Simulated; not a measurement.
# C2H3Si (charge +1): single-point calculation

System: C2H3Si, charge +1.
Method: RKS B3LYP-D4/def2-TZVPP.

The geometry comes from this level: PBE0-D4/def2-TZVP.

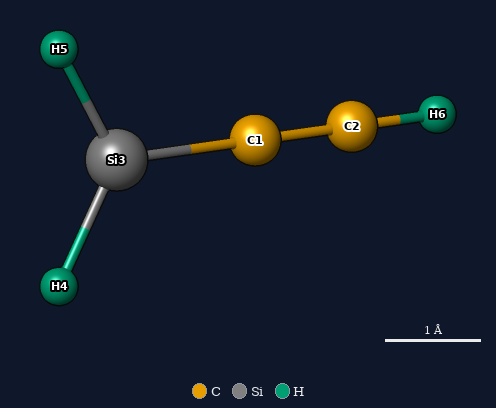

Figure 1. The input geometry (ball-and-stick view, seen at a tilt; atoms are numbered from 1 in the order of the input). Bond lengths as drawn: C–C 1.21 Å, C–H 1.07 Å, C–Si 1.74 Å and H–Si 1.47 Å.

Input file
```yaml
crystal:
  periodic: [false, false, false]
  atoms:
    - {symbol: C, position_ang: [0.140517, -0.337110, 0.295715]}
    - {symbol: C, position_ang: [0.530201, -1.197876, 1.054834]}
    - {symbol: Si, position_ang: [-0.419361, 0.899050, -0.794229]}
    - {symbol: H, position_ang: [-1.589487, 1.709968, -0.428888]}
    - {symbol: H, position_ang: [0.285280, 1.115922, -2.065725]}
    - {symbol: H, position_ang: [0.875333, -1.960175, 1.727070]}
basis:
  gaussian: {orbitals: def2-TZVPP}
total_charge: 1
hamiltonian: {xc: {name: B3LYP}, dispersion: d4}
```

Run on 2 threads of Arm Neoverse V1, 23 GiB of memory available, shared host.

Launched with:
```bash
dft run in.yaml --threads 2 --pin off --events-out ev --progress --plain --max-ram 4352MiB
```

The program's output
```
Functional definition: B3LYP
  name "B3LYP"
  cite "Stephens, Devlin, Chabalowski & Frisch, J. Phys. Chem. 98, 11623 (1994) doi:10.1021/j100096a001"
  cite "Becke, Phys. Rev. A 38, 3098 (1988) doi:10.1103/PhysRevA.38.3098"
  cite "Lee, Yang & Parr, Phys. Rev. B 37, 785 (1988) doi:10.1103/PhysRevB.37.785"
  cite "Vosko, Wilk & Nusair, Can. J. Phys. 58, 1200 (1980) doi:10.1139/p80-159"
  parameter a0 = 0.2
  parameter ax = 0.72
  parameter ac = 0.81
  exchange = (1 - a0 - ax)*slater_x + ax*b88_x + a0*exact_x
  correlation = (1 - ac)*vwn_rpa_c + ac*lyp_c
828 factors; their error is unknown
mean field evaluation 1: about -9980.4813 eV, gradient 6.6e1 eV
mean field evaluation 2: about -9943.9631 eV, gradient 1.1e2 eV
mean field evaluation 4: about -9989.5415 eV, gradient 2.8e1 eV
mean field evaluation 8: about -9991.3546 eV, gradient 2.8e-1 eV
mean field evaluation 16: about -9991.3547 eV, gradient 9.4e-6 eV
mean field -9991.35466276 eV, -367.1755114731 hartree, gradient 9.4e-6 eV, S^2 0.000000; 0 other end points of the search recorded, 0 dependent functions left out
reference -9991.35489855 eV, -367.1755201383 hartree; 14, 14 occupied and 132, 132 virtual orbitals, 828 factors
Total energy: -9991.48897956 eV, -367.1804475244 hartree
```

Results in brief

```tsv
quantity	value
outcome	converged
total energy	−9991.4890 eV
mean-field energy	−9991.3549 eV
dispersion energy	−0.1341 eV
SCF solution under orbital rotations	stable
wall time	1.6 s (CPU time 2.9 s)
peak memory	0.21 GiB
```
